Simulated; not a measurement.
# How the atoms sit in In₂Si₂O₇

In₂Si₂O₇ (space group C2/m, No. 12), a = 6.566 Å, b = 8.557 Å, c = 4.686 Å and β = 102.5°. The picture shows the structure after relaxing cell and atoms with LDA.

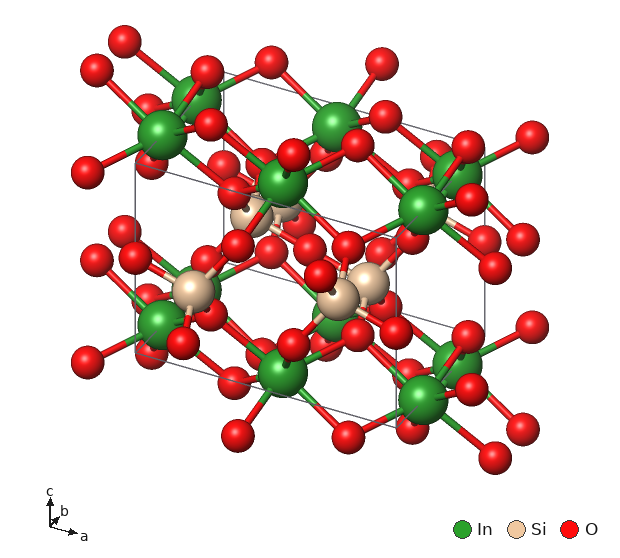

Thin lines mark the conventional cell. Atoms beyond the cell are drawn where they complete the neighbours of those inside.

Around each In lie six O, 2.10–2.22 Å away. Each Si has four O neighbours, 1.61–1.63 Å away, at the corners of a tetrahedron. The SiO₄ tetrahedra share corners with one another. The bonds link all atoms into one three-dimensional net.

With 2 formula units in a cell of 257.0 Å³ the density is 5.14 g/cm³. The run says nothing on whether this crystal structure is the stable one.

Cost of the run (cell relaxation, LDA, In2Si2O7, 11 atoms, k-mesh 5×5×6, cutoff 420 eV): 47 s of wall time on 1 thread of AMD EPYC 9R45 (Zen 5), shared host.
